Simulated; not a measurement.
# ScAl3: candidate structures

Aim: relax 2 candidate structures of ScAl3 by the same steps and rank them by energy.

Method: DFT PBE, scalar-relativistic, plane waves, PAW.

### 1 Starting point

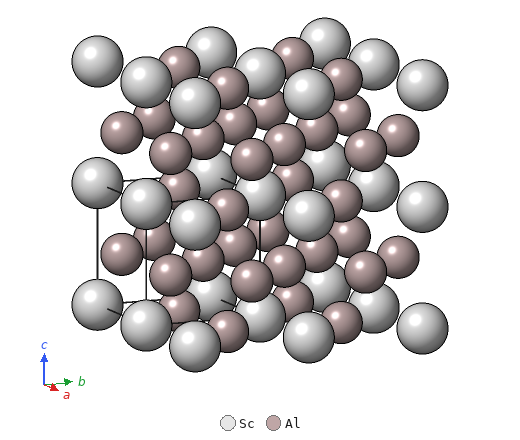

Start, viewed slightly off an axis; scandium white, aluminium light grey. 2×2×2 cells are drawn. Atoms on the faces are drawn again on the opposite ones.

Coordinates:

```
Sc Al
1.0
     4.08781    0.00000    0.00000
     0.00000    4.08781    0.00000
     0.00000    0.00000    4.08781
Sc Al
1 3
Direct
  0.00000 0.00000 0.00000
  0.50000 0.00000 0.50000
  0.00000 0.50000 0.50000
  0.50000 0.50000 0.00000
```

This is candidate A: structure listed in a database for this formula (Pm-3m, No. 221).

### 2 Probe: one point at the start (candidate A)

input.yaml

```yaml
crystal:
  lattice:
    - [4.08780657, 0.0, 0.0]
    - [0.0, 4.08780657, 0.0]
    - [0.0, 0.0, 4.08780657]
  atoms:
    - { symbol: Sc, position: [0.0, 0.0, 0.0] }
    - { symbol: Al, position: [0.5, 0.0, 0.5] }
    - { symbol: Al, position: [0.0, 0.5, 0.5] }
    - { symbol: Al, position: [0.5, 0.5, 0.0] }
basis:
  ecutwfc: 420
kpoints:
  mp_grid: { grid: [4, 4, 4] }
hamiltonian:
  xc: pbe
scf:
  occupations: { method: gaussian, width: 0.1 }
  lower_state_search: "off"
output:
  forces: true
  stress: true
  eigenvalues: true
```

Run with:

```bash
$ dft run input.yaml --threads 1 --pin off --max-ram 2560MiB --backend cpu --events-out ev --progress --plain --runs-dir out
```

Log (excerpt; [...] marks lines left out):

```text
Warning: RAYON_NUM_THREADS=1 ignored (pool sized by the plan → 1); use --threads N
[...]
Pseudopotentials: kind: paw
Pseudopotential: Sc, paw, valence charge 11, recommended cutoff 420 eV (normal), Sc.paw
Pseudopotential: Al, paw, valence charge 3, recommended cutoff 420 eV (normal), Al.paw
Functional definition: PBE
[...]
Crystal: 4 atoms, lattice volume = 68.308 Å³
Basis set: ecut = 420 eV, 1357 PW (Γ), exchange–correlation on 60×60×60 points (8 copies of the dense FFT grid, shifted against one another)
Bands: 14, of which v1, the nominal top of the filled ones, is band 10 counted from 1 (9 counted from 0)
Symmetry: 48 space group operations
Space group: Pm-3m (ITA 221), of the structure as read, at distance tolerance 4.1e-5 Å
k-points: 10 of 64
[...]
SCF iter   1: F=—  HF=-3750.013051 eV  |F-HF|=—  |Δ(HF+E_count)|=         —  Δρ=2.50e-3  dr2=1.13e-2  ethr=1.77e-3  ⟨swp⟩=4.9  Hψ=766  notcnv=0
[...]
SCF iter   6: F=-3750.010579 eV  HF=-3750.010579 eV  |F-HF|=1.07e-9  |Δ(HF+E_count)|=   1.04e-9  Δρ=2.08e-6  dr2=2.67e-9  ethr=5.00e-10  ⟨swp⟩=4.3  Hψ=540  notcnv=0
[...]
SCF converged after 6 iterations
Free energy (F): -3750.010579 eV
[...]
E sigma→0 (E₀):  -3749.998473 eV
Entropy (-TS):   -0.024212 eV (-6.053 meV/atom)
Fermi energy:    9.274937 eV
[...]
--- Forces (eV/Å), atoms counted from 1 ---
  atom   1  Sc    -0.00000000     0.00000000     0.00000000
  atom   2  Al    -0.00000000    -0.00000000    -0.00000000
  atom   3  Al     0.00000000    -0.00000000    -0.00000000
  atom   4  Al     0.00000000     0.00000000    -0.00000000
[...]
--- Stress (GPa, compression-positive) ---
        1.333636       0.000000       0.000000
        0.000000       1.333636      -0.000000
        0.000000      -0.000000       1.333636
  P = ⅓ Tr σ = 1.3336 GPa (13.336 kbar)
--- Band table (eV; the first three rows and the last of 10) ---
  k-point 0: bands = ["-39.7295", "-18.4321", "-18.4321", "-18.4321", "-0.7711", "6.6245", "6.6245", "7.4370", "7.4370", "7.4370", "10.5137", "10.5474", "10.5474", "10.5474"]
[...]
```

It took 0.93 s on 1 thread of Intel Xeon 6975P-C (Granite Rapids), shared host; peak memory 0.32 GiB.

From the probe: pressure 1.3 GPa, largest force 0.00 eV/Å, gap on this mesh none (metal). By this gap the next run takes a mesh of 12×12×12.

### 3 Full relaxation (candidate A)

Changes to input.yaml since step 2:

```diff
@@ -13,3 +13,3 @@
 kpoints:
-  mp_grid: { grid: [4, 4, 4] }
+  mp_grid: { grid: [12, 12, 12] }
 hamiltonian:
@@ -18,3 +18,2 @@
   occupations: { method: gaussian, width: 0.1 }
-  lower_state_search: "off"
 output:
@@ -23 +22,6 @@
   eigenvalues: true
+relax:
+  adjacent_minimum: "off"
+  f_tol: 0.01
+  max_steps: 80
+  cell: { stress_tol: 0.05 }
```

Run with:

```bash
$ dft run input.yaml --threads 1 --pin off --max-ram 2560MiB --backend cpu --events-out ev --progress --plain --runs-dir out
```

Log:

```text
Warning: RAYON_NUM_THREADS=1 ignored (pool sized by the plan → 1); use --threads N
Engine: dft, x86_64-unknown-linux-gnu
[... 4 set-up lines as earlier in the session ...]
  parameter kappa = 0.804
  parameter beta = 0.06672455060314922
  exchange = pbe_x(kappa = kappa, mu = beta*pi^2/3)
  correlation = pbe_c(beta = beta)
Crystal: 4 atoms, lattice volume = 68.308 Å³
Basis set: ecut = 420 eV, 1357 PW (Γ), exchange–correlation on 60×60×60 points (8 copies of the dense FFT grid, shifted against one another)
Bands: 14, of which v1, the nominal top of the filled ones, is band 10 counted from 1 (9 counted from 0)
[... 2 set-up lines as earlier in the session ...]
k-points: 84 of 1728
Non-local potential: Sc, projectors of the file, l = 0: 3, l = 1: 2, l = 2: 3, l = 3: 1
Non-local potential: Al, projectors of the file, l = 0: 2, l = 1: 2, l = 2: 1
PAW form: soft (Blöchl's): semilocal exchange-correlation on the pseudo side does not see the compensation charge
PAW one-centre angular grid: Sc, 590 points (default); XC on 64 Gauss nodes
PAW one-centre angular grid: Al, 110 points (default); XC on 64 Gauss nodes
Initial density: superposition of atomic densities (neutral atoms: chi_scale 0, normalization atom), corrected by the library's trained network
Initial wavefunctions: pseudopotential atomic-orbital guess
Functional: x = pbe(κ = 0.804, μ = 0.2195149727645171), c = pbe(β = 0.06672455060314922)
SCF iter   1: F=—  HF=-3750.138172 eV  |F-HF|=—  |Δ(HF+E_count)|=         —  Δρ=2.71e-3  dr2=1.52e-2  ethr=1.77e-3  ⟨swp⟩=5.4  Hψ=6834  notcnv=0
preconditioner: auto → Kerker (q_TF=auto, 2.223 Å⁻¹)  [metal: Δε(μ)=0.032 eV  Ē_g=5.565 eV  σ=0.100 eV  W_gap=0.18  n_scr=18 (ndim 8)  ℏωp=15.6 eV  f_vac=0.000  D(μ)=1.24/eV (n_scr^D=6)]
SCF iter   2: F=—  HF=-3750.135346 eV  |F-HF|=—  |Δ(HF+E_count)|=   2.83e-3  Δρ=1.39e-3  dr2=3.20e-3  ethr=7.60e-5  ⟨swp⟩=1.0  Hψ=1848  notcnv=0
SCF iter   3: F=—  HF=-3750.134556 eV  |F-HF|=—  |Δ(HF+E_count)|=   7.89e-4  Δρ=5.31e-4  dr2=5.09e-4  ethr=1.60e-5  ⟨swp⟩=2.2  Hψ=1656  notcnv=0
SCF iter   4: F=—  HF=-3750.134416 eV  |F-HF|=—  |Δ(HF+E_count)|=   1.41e-4  Δρ=9.89e-5  dr2=7.56e-6  ethr=2.54e-6  ⟨swp⟩=2.0  Hψ=1639  notcnv=0
SCF iter   5: F=—  HF=-3750.134457 eV  |F-HF|=—  |Δ(HF+E_count)|=   4.12e-5  Δρ=1.93e-5  dr2=1.68e-7  ethr=3.78e-8  ⟨swp⟩=2.1  Hψ=1594  notcnv=0
SCF iter   6: F=-3750.134457 eV  HF=-3750.134457 eV  |F-HF|=1.02e-10  |Δ(HF+E_count)|=   4.40e-8  Δρ=2.58e-6  dr2=3.38e-9  ethr=5.00e-10  ⟨swp⟩=4.9  Hψ=4753  notcnv=0
SCF 1 converged in 6 iterations: F = -3750.134457 eV  dr2 = 3.38e-9
relax step   1: F+E_penalty+E_count = -3750.13445703 eV  Δ(F+E_penalty+E_count) = +0.000e0 eV  max|allowed force component| = 1.081e-30 eV/Å  Δτ_max = 0.0000 Å  P = +1.171 GPa  Ω = 68.308 Å³  (6 SCF iters, dr2 threshold 1.00e-7 eV, accepted)
Crystal: 4 atoms, lattice volume = 69.846 Å³
Initial density: handed on by an earlier stage of this run
Initial wavefunctions: those handed on with the density
iter 1 solved again at ethr=8.44e-6 eV; its pass at ethr=3.10e-3 eV (dr2=1.69e-3 eV) is discarded
SCF iter   1: F=—  HF=-3750.136030 eV  |F-HF|=—  |Δ(HF+E_count)|=         —  Δρ=9.56e-4  dr2=1.75e-3  ethr=8.44e-6  ⟨swp⟩=2.0  Hψ=7826  notcnv=0
preconditioner: auto → Kerker (q_TF=auto, 2.215 Å⁻¹)  [metal: Δε(μ)=0.036 eV  Ē_g=5.523 eV  σ=0.100 eV  W_gap=0.20  n_scr=18 (ndim 8)  ℏωp=15.4 eV  f_vac=0.000  D(μ)=1.40/eV (n_scr^D=6)]
SCF iter   2: F=—  HF=-3750.135630 eV  |F-HF|=—  |Δ(HF+E_count)|=   4.00e-4  Δρ=4.38e-4  dr2=3.04e-4  ethr=8.44e-6  ⟨swp⟩=2.1  Hψ=1401  notcnv=0
SCF iter   3: F=—  HF=-3750.135572 eV  |F-HF|=—  |Δ(HF+E_count)|=   5.80e-5  Δρ=1.81e-4  dr2=4.80e-5  ethr=1.52e-6  ⟨swp⟩=2.1  Hψ=1641  notcnv=0
SCF iter   4: F=—  HF=-3750.135555 eV  |F-HF|=—  |Δ(HF+E_count)|=   1.70e-5  Δρ=3.93e-5  dr2=1.22e-6  ethr=2.40e-7  ⟨swp⟩=2.0  Hψ=1620  notcnv=0
SCF iter   5: F=-3750.135554 eV  HF=-3750.135554 eV  |F-HF|=4.47e-9  |Δ(HF+E_count)|=   4.11e-7  Δρ=5.47e-6  dr2=1.69e-8  ethr=2.00e-9  ⟨swp⟩=5.1  Hψ=5141  notcnv=0
SCF 2 converged in 5 iterations: F = -3750.135554 eV  dr2 = 1.69e-8
relax step   2: F+E_penalty+E_count = -3750.13555441 eV  Δ(F+E_penalty+E_count) = -1.097e-3 eV  max|allowed force component| = 2.116e-31 eV/Å  Δτ_max = 0.0000 Å  P = -0.787 GPa  Ω = 69.846 Å³  energy of the carried Pulay correction = -5.662e-4 eV  (5 SCF iters, dr2 threshold 4.00e-7 eV, accepted)
Crystal: 4 atoms, lattice volume = 69.219 Å³
iter 1 solved again at ethr=1.29e-6 eV; its pass at ethr=3.10e-3 eV (dr2=2.58e-4 eV) is discarded
SCF iter   1: F=—  HF=-3750.137397 eV  |F-HF|=—  |Δ(HF+E_count)|=         —  Δρ=3.82e-4  dr2=2.77e-4  ethr=1.29e-6  ⟨swp⟩=2.0  Hψ=8056  notcnv=0
preconditioner: auto → Kerker (q_TF=auto, 2.218 Å⁻¹)  [metal: Δε(μ)=0.040 eV  Ē_g=5.540 eV  σ=0.100 eV  W_gap=0.22  n_scr=18 (ndim 8)  ℏωp=15.5 eV  f_vac=0.000  D(μ)=1.34/eV (n_scr^D=6)]
SCF iter   2: F=—  HF=-3750.137387 eV  |F-HF|=—  |Δ(HF+E_count)|=   9.48e-6  Δρ=1.75e-4  dr2=4.61e-5  ethr=1.29e-6  ⟨swp⟩=2.2  Hψ=1438  notcnv=0
SCF iter   3: F=—  HF=-3750.137368 eV  |F-HF|=—  |Δ(HF+E_count)|=   1.94e-5  Δρ=7.49e-5  dr2=8.68e-6  ethr=2.30e-7  ⟨swp⟩=2.1  Hψ=1618  notcnv=0
SCF iter   4: F=-3750.137365 eV  HF=-3750.137365 eV  |F-HF|=1.56e-7  |Δ(HF+E_count)|=   2.99e-6  Δρ=1.80e-5  dr2=2.63e-7  ethr=2.00e-9  ⟨swp⟩=2.8  Hψ=4173  notcnv=0
SCF 3 converged in 4 iterations: F = -3750.137365 eV  dr2 = 2.63e-7
relax step   3: F+E_penalty+E_count = -3750.13736485 eV  Δ(F+E_penalty+E_count) = -1.810e-3 eV  max|allowed force component| = 4.725e-31 eV/Å  Δτ_max = 0.0000 Å  P = -0.016 GPa  Ω = 69.219 Å³  energy of the carried Pulay correction = -3.371e-4 eV  (4 SCF iters, dr2 threshold 4.00e-7 eV, accepted)
Initial wavefunctions: pseudopotential atomic-orbital guess (no wavefunctions were taken with the density)
iter 1 solved again at ethr=1.47e-8 eV; its pass at ethr=3.10e-3 eV (dr2=2.94e-6 eV) is discarded
SCF iter   1: F=—  HF=-3750.137676 eV  |F-HF|=—  |Δ(HF+E_count)|=         —  Δρ=2.43e-5  dr2=2.55e-7  ethr=1.47e-8  ⟨swp⟩=3.0  Hψ=9892  notcnv=0
preconditioner: auto → Kerker (q_TF=auto, 2.218 Å⁻¹)  [metal: Δε(μ)=0.041 eV  Ē_g=5.545 eV  σ=0.100 eV  W_gap=0.23  n_scr=18 (ndim 8)  ℏωp=15.5 eV  f_vac=0.000  D(μ)=1.35/eV (n_scr^D=6)]
SCF iter   2: F=—  HF=-3750.137730 eV  |F-HF|=—  |Δ(HF+E_count)|=   5.39e-5  Δρ=1.29e-5  dr2=7.16e-8  ethr=1.28e-9  ⟨swp⟩=2.0  Hψ=1684  notcnv=0
SCF iter   3: F=—  HF=-3750.137730 eV  |F-HF|=—  |Δ(HF+E_count)|=   3.65e-8  Δρ=3.14e-6  dr2=7.58e-9  ethr=3.58e-10  ⟨swp⟩=2.0  Hψ=1676  notcnv=0
SCF iter   4: F=—  HF=-3750.137730 eV  |F-HF|=—  |Δ(HF+E_count)|=   1.19e-9  Δρ=5.52e-7  dr2=1.05e-10  ethr=3.79e-11  ⟨swp⟩=2.6  Hψ=1743  notcnv=0
SCF iter   5: F=-3750.137730 eV  HF=-3750.137730 eV  |F-HF|=4.55e-13  |Δ(HF+E_count)|=  1.17e-10  Δρ=5.62e-8  dr2=1.11e-12  ethr=1.00e-12  ⟨swp⟩=4.0  Hψ=3650  notcnv=0
SCF 4 converged in 5 iterations: F = -3750.137730 eV  dr2 = 1.11e-12
relax step   4: F+E_penalty+E_count = -3750.13773018 eV  Δ(F+E_penalty+E_count) = -3.653e-4 eV  max|allowed force component| = 2.804e-31 eV/Å  Δτ_max = 0.0000 Å  P = -0.010 GPa  Ω = 69.219 Å³  stress off target by 9.83e-3 GPa  SCF on the basis re-selected at this cell (its energy is not comparable with the rows above)  (5 SCF iters)
basis re-selected at this cell: Δ(F+E_penalty+E_count) = -3.653e-4 eV, ΔP = +0.006 GPa vs the last step (what re-selecting the basis moved, of the pressure what is left beyond the Pulay correction that the steps carried, after the strain that the cell walked since its last selection, with what the two solves' SCF thresholds leave and, on support functions, any second-order correction that the steps lacked; it is no measure of the basis error at this ecutwfc). This SCF's stress stands 9.83e-3 GPa from its target on what of the cell is left free (relax.cell.stress_tol is 5.00e-2 GPa) and its largest allowed force component is 2.80e-31 eV/Å (relax.f_tol is 1.00e-2 eV/Å): within both
SCF converged after 5 iterations
Free energy (F): -3750.137730 eV
Harris-Foulkes:  -3750.137730 eV  (|F-HF|=4.55e-13)
Internal energy: -3750.130966 eV  (E = F + TS)
E sigma→0 (E₀):  -3750.134348 eV
Entropy (-TS):   -0.006764 eV (-1.691 meV/atom)
Fermi energy:    9.124603 eV
--- Per-component energies (eV) ---
  E_band       = -127.950694
  E_kinetic    = 332.442515
  E_local      = -1011.553799  (includes V_loc(G=0)·N_el)
  E_nonlocal   = 114.680166
  E_hartree    = 391.302169
  E_xc         = -224.819463
  E_vxc        = -217.804227  (∫ρ·V_xc dr)
  E_paw        = -2358.431593  (= ΣΔE_a)
  E_vpaw       = -128.319678  (= ΣTr[D̂ρ^β])
  E_aug_tail   = 0.000003  (compensation charges beyond the density's cutoff)
  E_ewald      = -993.750963
  E_smearing   = -0.006764  (= −TS)
  E_closure    = -0.000000  (closes the sum)
  Σ components = -3750.137730   (vs F -3750.137730, Δ=0.00e0)
--- Forces (eV/Å), atoms counted from 1 ---
  atom   1  Sc     0.00000000    -0.00000000    -0.00000000
  atom   2  Al     0.00000000    -0.00000000     0.00000000
  atom   3  Al     0.00000000     0.00000000    -0.00000000
  atom   4  Al     0.00000000    -0.00000000     0.00000000
  max |Σ_I F_I| component: 2.96e-31 eV/Å
--- Stress (GPa, compression-positive) ---
       -0.009830       0.000000      -0.000000
        0.000000      -0.009830      -0.000000
       -0.000000      -0.000000      -0.009830
  P = ⅓ Tr σ = -0.0098 GPa (-0.098 kbar)
--- Band table (eV; the first three rows and the last of 84) ---
  k-point 0: bands = ["-39.9132", "-18.6105", "-18.6105", "-18.6105", "-0.8491", "6.4997", "6.4997", "7.2970", "7.2970", "7.2970", "10.3614", "10.4010", "10.4010", "10.4010"]
  k-point 1: bands = ["-39.9132", "-18.6125", "-18.6103", "-18.6103", "-0.7858", "5.9034", "6.5501", "7.3060", "7.3060", "7.7194", "10.3611", "10.3611", "10.4208", "10.6318"]
  k-point 2: bands = ["-39.9129", "-18.6181", "-18.6099", "-18.6099", "-0.5974", "4.9630", "6.6986", "7.3300", "7.3300", "8.2543", "10.2673", "10.2673", "10.4765", "11.2636"]
  k-point 83: bands = ["-39.9099", "-18.6326", "-18.6326", "-18.6326", "4.3288", "4.3288", "4.3288", "4.6825", "6.1602", "6.1602", "6.1602", "10.0300", "11.6885", "11.6885"]
--- Relaxed structure (3 steps of the walk, 3 accepted, 1 SCFs on fresh bases) ---
  F+E_penalty+E_count = -3750.13773018 eV   max|allowed force component| = 2.804e-31 eV/Å   (the final SCF, on the basis selected at the relaxed cell)
  cell:  # Å, volume = 69.2194 Å³
    - [4.105908781764662, -1.9259299443872356e-34, 1.6049416203226964e-34]
    - [-1.9259299443872356e-34, 4.105908781764662, 4.81482486096809e-35]
    - [1.6049416203226964e-34, 4.81482486096809e-35, 4.105908781764662]
  atoms:
    - { symbol: Sc, position: [9.585371606072799e-37, 6.134637827920757e-38, 6.134637827937144e-38] }
    - { symbol: Al, position: [0.5, -6.748101610714524e-37, 0.5] }
    - { symbol: Al, position: [9.892103497533494e-37, 0.5, 0.5] }
    - { symbol: Al, position: [0.5, 0.5, -6.748101610714865e-37] }
```

Run time: 11 s. Hardware: 1 thread of Intel Xeon 6975P-C (Granite Rapids), shared host; peak memory 0.42 GiB.

The steps of the relaxation:

```csv
step,E - E(step 1) (eV/cell),largest force component (eV/Å),pressure (GPa),volume (Å³)
1,0.0000,0.0000,1.17,68.31
2,-0.0011,0.0000,-0.79,69.85
3,-0.0029,0.0000,-0.02,69.22
4,-0.0033,0.0000,-0.01,69.22
```

Step 1 is the start. Step 4 repeats the geometry before it on a plane-wave basis chosen anew for that cell, so its energy need not be comparable with the rows above.

|  | before | after | change |
| --- | --- | --- | --- |
| a (Å) | 4.088 | 4.106 | +0.4 % |
| b (Å) | 4.088 | 4.106 | +0.4 % |
| c (Å) | 4.088 | 4.106 | +0.4 % |
| volume (Å³/atom) | 17.08 | 17.30 | +1.3 % |
| shortest distance (Å) | 2.891 | 2.903 | +0.4 % |
| space group (0.01 Å) | Pm-3m | Pm-3m | same |

Forces and stress were held to the start's 48 operations: a distortion of lower symmetry was not tested.

### 4 Changed: chi_scale 0.3, f_tol 0.1, max_displacement 0.1

Changes to input.yaml since step 3:

```diff
@@ -18,10 +18,12 @@
   occupations: { method: gaussian, width: 0.1 }
+  initial_density: { chi_scale: 0.3 }
 output:
   forces: true
+  eigenvalues: true
   stress: true
-  eigenvalues: true
 relax:
   adjacent_minimum: "off"
-  f_tol: 0.01
+  f_tol: 0.1
   max_steps: 80
   cell: { stress_tol: 0.05 }
+  max_displacement: 0.1
```

Run with:

```bash
$ dft run input.yaml --threads 1 --pin off --max-ram 2560MiB --backend cpu --events-out ev --progress --plain --runs-dir out
```

Log (excerpt; [...] marks lines left out):

```text
Warning: RAYON_NUM_THREADS=1 ignored (pool sized by the plan → 1); use --threads N
[...]
[... 4 set-up lines as earlier in the session ...]
[...]
Crystal: 4 atoms, lattice volume = 68.308 Å³
Basis set: ecut = 420 eV, 1357 PW (Γ), exchange–correlation on 60×60×60 points (8 copies of the dense FFT grid, shifted against one another)
Bands: 14, of which v1, the nominal top of the filled ones, is band 10 counted from 1 (9 counted from 0)
[... 2 set-up lines as earlier in the session ...]
k-points: 84 of 1728
[...]
SCF iter   1: F=—  HF=-3750.736141 eV  |F-HF|=—  |Δ(HF+E_count)|=         —  Δρ=3.94e-2  dr2=2.60e0  ethr=3.10e-3  ⟨swp⟩=5.4  Hψ=6335  notcnv=0
[...]
--- Band table (eV; the first three rows and the last of 84) ---
  k-point 0: bands = ["-39.9132", "-18.6105", "-18.6105", "-18.6105", "-0.8491", "6.4997", "6.4997", "7.2970", "7.2970", "7.2970", "10.3614", "10.4010", "10.4010", "10.4010"]
[...]
--- Relaxed structure (3 steps of the walk, 3 accepted, 1 SCFs on fresh bases) ---
  F+E_penalty+E_count = -3750.13773019 eV   max|allowed force component| = 1.545e-30 eV/Å   (the final SCF, on the basis selected at the relaxed cell)
  cell:  # Å, volume = 69.2194 Å³
    - [4.105908498263318, 6.419766481290786e-35, -2.5679065925163148e-34]
    - [9.629649721936178e-35, 4.105908498263318, 3.209883240645393e-35]
    - [-4.493836536903551e-34, 3.209883240645393e-35, 4.105908498263318]
  atoms:
    - { symbol: Sc, position: [9.585371606121321e-37, 6.134637827923721e-38, 6.134637827908202e-38] }
    - { symbol: Al, position: [0.5000000000000001, -6.748101610713154e-37, 0.5000000000000001] }
    - { symbol: Al, position: [9.892103497513128e-37, 0.5000000000000001, 0.5000000000000001] }
    - { symbol: Al, position: [0.5000000000000001, 0.5000000000000001, -6.748101610710749e-37] }
```

Wall time 12 s (1 thread of Intel Xeon 6975P-C (Granite Rapids), shared host); peak memory 0.4 GiB.

```tsv
run	ending	energy change	pressure (GPa)	gap (eV)	force (eV/Å)	cycles	time
step 3	converged	0	0.0	0.00	0.00	-	11 s
variant	converged	0.0 meV/atom	0.0	0.00	0.00	-	12 s
```

Same state: the changed start, convergence setting and walk settings leaves the energy within 0.5 meV/atom.

### 5 Candidate B: structure listed in a database for this formula (I4/mmm, No. 139)

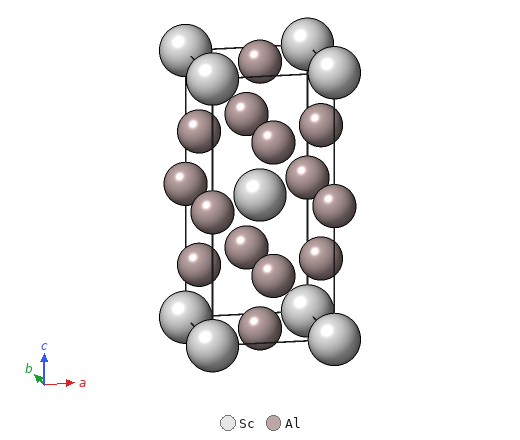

The start of candidate B, seen slightly off an axis (scandium white, aluminium light grey); 1×1×1 cells, with atoms on the faces drawn twice.

```
Sc Al
1.0
    -2.01280    2.01280    4.42320
     2.01280   -2.01280    4.42320
     2.01280    2.01280   -4.42320
Sc Al
1 3
Direct
  0.00000 0.00000 0.00000
  0.75000 0.25000 0.50000
  0.25000 0.75000 0.50000
  0.50000 0.50000 0.00000
```

### 6 A first look at the start (candidate B)

input.yaml

```yaml
crystal:
  lattice:
    - [-2.012795, 2.012795, 4.423196]
    - [2.012795, -2.012795, 4.423196]
    - [2.012795, 2.012795, -4.423196]
  atoms:
    - { symbol: Sc, position: [0.0, 0.0, 0.0] }
    - { symbol: Al, position: [0.75, 0.25, 0.5] }
    - { symbol: Al, position: [0.25, 0.75, 0.5] }
    - { symbol: Al, position: [0.5, 0.5, 0.0] }
basis:
  ecutwfc: 420
kpoints:
  mp_grid: { grid: [6, 6, 6] }
hamiltonian:
  xc: pbe
scf:
  occupations: { method: gaussian, width: 0.1 }
  lower_state_search: "off"
output:
  forces: true
  stress: true
  eigenvalues: true
```

Run with:

```bash
$ dft run input.yaml --threads 1 --pin off --max-ram 2560MiB --backend cpu --events-out ev --progress --plain --runs-dir out
```

Log (excerpt; [...] marks lines left out):

```text
Warning: RAYON_NUM_THREADS=1 ignored (pool sized by the plan → 1); use --threads N
[...]
[... 4 set-up lines as earlier in the session ...]
[...]
Crystal: 4 atoms, lattice volume = 71.680 Å³
Basis set: ecut = 420 eV, 1387 PW (Γ), exchange–correlation on 72×72×72 points (8 copies of the dense FFT grid, shifted against one another)
Bands: 14, of which v1, the nominal top of the filled ones, is band 10 counted from 1 (9 counted from 0)
Symmetry: 16 space group operations
Space group: I4/mmm (ITA 139), of the structure as read, at distance tolerance 4.2e-5 Å
k-points: 30 of 216
[...]
SCF iter   1: F=—  HF=-3749.795227 eV  |F-HF|=—  |Δ(HF+E_count)|=         —  Δρ=3.34e-3  dr2=1.65e-2  ethr=1.77e-3  ⟨swp⟩=5.5  Hψ=2497  notcnv=0
[...]
SCF iter   6: F=-3749.790901 eV  HF=-3749.790901 eV  |F-HF|=5.12e-9  |Δ(HF+E_count)|=   2.00e-8  Δρ=2.96e-6  dr2=9.12e-9  ethr=5.00e-10  ⟨swp⟩=5.3  Hψ=1793  notcnv=0
[...]
SCF converged after 6 iterations
Free energy (F): -3749.790901 eV
[...]
E sigma→0 (E₀):  -3749.786402 eV
Entropy (-TS):   -0.008998 eV (-2.250 meV/atom)
Fermi energy:    8.306129 eV
[...]
--- Forces (eV/Å), atoms counted from 1 ---
  atom   1  Sc     0.00000000    -0.00000000    -0.00000000
  atom   2  Al     0.00000000     0.00000000     0.00000000
  atom   3  Al    -0.00000000    -0.00000000    -0.00000000
  atom   4  Al     0.00000000     0.00000000    -0.00000000
[...]
--- Stress (GPa, compression-positive) ---
        0.281207      -0.000000       0.000000
       -0.000000       0.281207      -0.000000
        0.000000      -0.000000      -1.860782
  P = ⅓ Tr σ = -0.4328 GPa (-4.328 kbar)
--- Band table (eV; the first three rows and the last of 30) ---
  k-point 0: bands = ["-40.5460", "-19.2423", "-19.2157", "-19.2157", "-1.0309", "5.8053", "6.1156", "7.3586", "7.3586", "7.4784", "9.7821", "9.9346", "9.9346", "10.0752"]
[...]
```

Wall time 1.2 s (1 thread of Intel Xeon 6975P-C (Granite Rapids), shared host); peak memory 0.38 GiB.

From the probe: pressure -0.4 GPa, largest force 0.00 eV/Å, gap on this mesh none (metal). The gap decides the next run's mesh: 16×16×16 points.

(Part 1 of 2 ends here.)
